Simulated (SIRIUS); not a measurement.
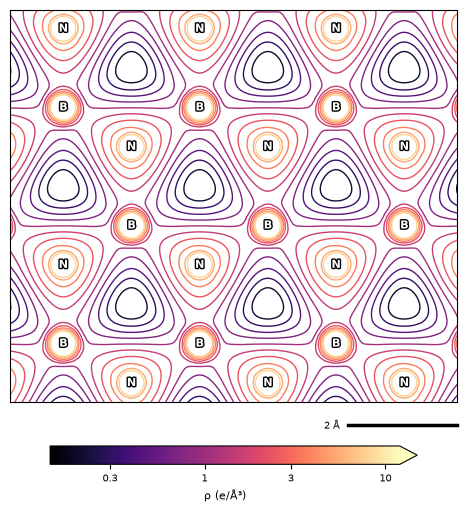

BN. Electron density on the (001) plane of the conventional cell.

Space group P6₃/mmc.

These are results of SIRIUS 7.12.0, Kohn-Sham DFT of a periodic cell, PBE, all-electron FP-LAPW, not measurements.

The calculation's input:

```
{
  "control": {
    "processing_unit": "cpu",
    "std_evp_solver_name": "lapack",
    "gen_evp_solver_name": "lapack",
    "verbosity": 2,
    "print_forces": true,
    "ortho_rf": true,
    "use_second_variation": true,
    "rmt_max": 3.0,
    "num_bands_to_print": 19,
    "save_wf": true
  },
  "parameters": {
    "electronic_structure_method": "full_potential_lapwlo",
    "xc_functionals": ["XC_GGA_X_PBE", "XC_GGA_C_PBE"],
    "core_relativity": "dirac",
    "valence_relativity": "iora",
    "num_fv_states": 19,
    "smearing": "fermi_dirac",
    "smearing_width": 0.0018374661,
    "pw_cutoff": 29,
    "gk_cutoff": 5.6,
    "lmax_apw": 10,
    "lmax_rho": 8,
    "lmax_pot": 8,
    "num_mag_dims": 0,
    "auto_rmt": 0,
    "ngridk": [12, 12, 4],
    "shiftk": [0, 0, 0],
    "num_dft_iter": 80,
    "energy_tol": 1e-07,
    "density_tol": 1e-05,
    "use_symmetry": true
  },
  "settings": {"tol_ne": 1e-10},
  "iterative_solver": {"type": "exact"},
  "mixer": {"type": "anderson", "beta": 0.5, "max_history": 8},
  "unit_cell": {
    "lattice_vectors": [[4.7209893936, 0.0, 0.0], [-2.3604946968, 4.0884967459, 0.0], [0.0, 0.0, 12.5396556452]],
    "atom_types": ["B", "N"],
    "atom_files": {"B": "B.json", "N": "N.json"},
    "atoms": {
      "B": [[0.6666666667, 0.3333333333, 0.75], [0.3333333333, 0.6666666667, 0.25]],
      "N": [[0.6666666667, 0.3333333333, 0.25], [0.3333333333, 0.6666666667, 0.75]]
    }
  }
}
```

Launched as:

```sh
OMP_NUM_THREADS=2 sirius.scf --input=sirius_start.json --output=start.json
OMP_NUM_THREADS=2 sirius.scf --input=sirius.json --output=output.json --task=1
```

Below, planes, directions and counts refer to the conventional cell (a = 2.50 Å, b = 2.50 Å, c = 6.64 Å, α = 90.00°, β = 90.00°, γ = 120.00°).

### Interpret the plot.

- The plane passes through N and B nuclei.
- B–N (1.44 Å): ρ is about 1.8 e/Å³ halfway.
- Between the atoms the lowest density in this plane is 0.14 e/Å³.

### Does the calculation make it a metal, or give it a gap?

It is gapped, with a Kohn–Sham gap of 4.3 eV on the k-point mesh, an upper bound to the gap of this method.

Cost: the PBE single point behind this (4 atoms in its input) took 5.4 min on 2 threads of Arm Neoverse V1. The host was shared with other jobs.
